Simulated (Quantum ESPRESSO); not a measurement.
# 1T-MgBr₂ monolayer: simulated valence spectra at two photon energies

1T-MgBr₂ monolayer, a = 3.781 Å in the plane. Calculated in Quantum ESPRESSO with the PBEsol functional (a plane-wave cutoff of 544 eV and 12 × 12 × 1 k-points). Each shell's density of states is weighted with its atomic cross section and its angular factor (linearly polarised light, analyser at 10°) and broadened (Gaussian of 0.3 eV, Lorentzian of 0.1 eV growing by 0.05 eV per eV of depth). Atoms further below the surface count less.

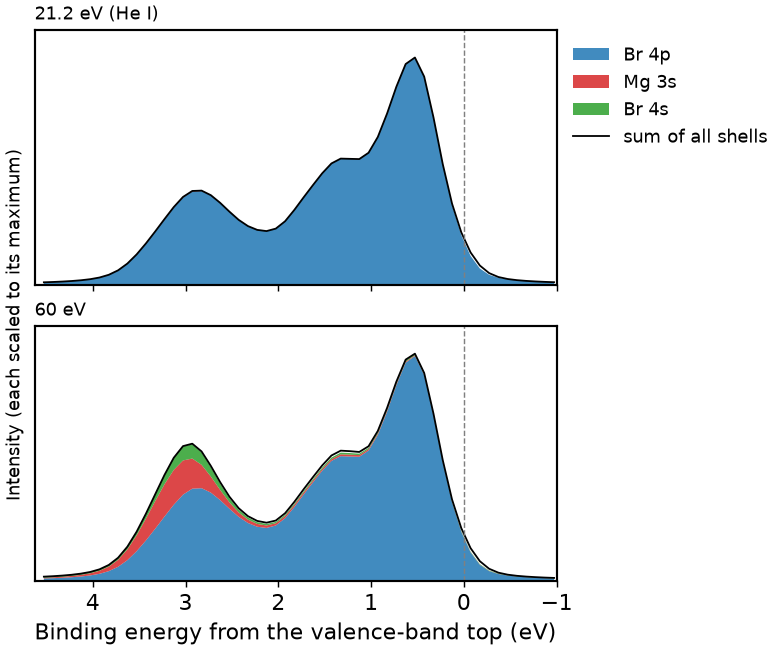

At 21.2 eV the plotted intensity is Br 4p alone. At 60 eV the plotted intensity is mostly Br 4p (87 %). The share of Mg 3s grows the most on going to the higher photon energy. Between 21.2 and 60 eV the cross section per electron falls by a factor of 56 for Br 4p and of 2.1 for Mg 3s. Another strong line lies outside the plot: Br 4s at 13.1 eV (with 60 eV photons).

Measured spectra hold satellites and a background too, and their peaks are shifted by self-energy effects.

Wall times in the study that this comes from, which may hold more runs than are used here (PBEsol, MgBr2, 3 atoms, k-mesh 12×12×1, cutoff 544.2 eV), all on 8 MPI ranks of Arm Neoverse V2, shared host:

| program | run | wall time |
| --- | --- | --- |
| Quantum ESPRESSO's pw.x | SCF | 17 s |
| Quantum ESPRESSO's projwfc.x | projections | 0.9 s |

Each time is that of one step. Some steps read the files of earlier runs, which need not all be listed here.

[This study's Quantum ESPRESSO runs used version 7.5.]
